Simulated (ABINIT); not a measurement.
# Electron bands of CsPbF₃

CsPbF₃ in the cubic space group Pm3̄m; a = 4.775 Å. The plot shows bands calculated in ABINIT with the PBEsol functional (a plane-wave cutoff of 980 eV). Dots are the computed points. Zero is the top of the valence band.

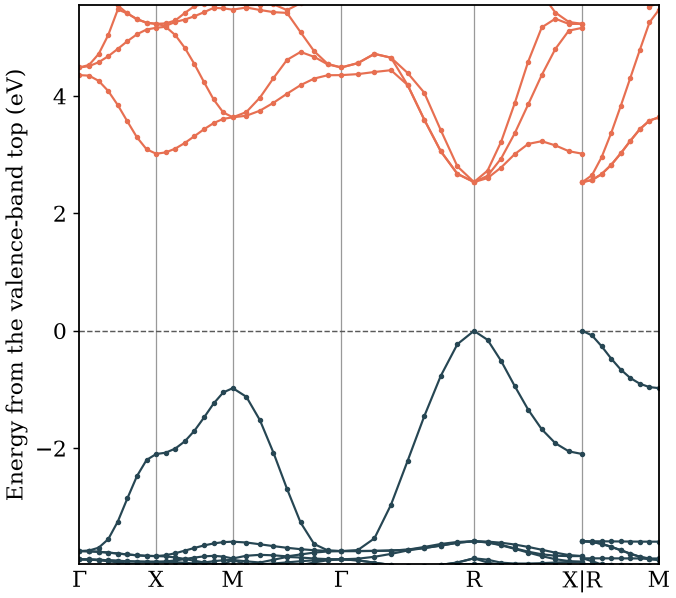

Both band edges lie at R on this path. The smallest gap on the path, 2.53 eV, is a vertical one to within 0.01 eV. PBEsol as a rule gives too small a gap, so the measured one is probably larger. Spin–orbit coupling is left out; with Pb in the crystal it would split and shift some of these bands, gaps included.

Wall times in the study that this comes from, which may hold more runs than are used here (ABINIT, PBEsol, CsPbF3, 5 atoms, cutoff 36 Ha), all on 4 MPI ranks of Arm Neoverse V1, shared host:

| run | k-mesh | wall time |
| --- | --- | --- |
| SCF | 4×4×4 | 42 s |
| bands | – | 95 s |

Each time is that of one step. Some steps read the files of earlier runs, which need not all be listed here.
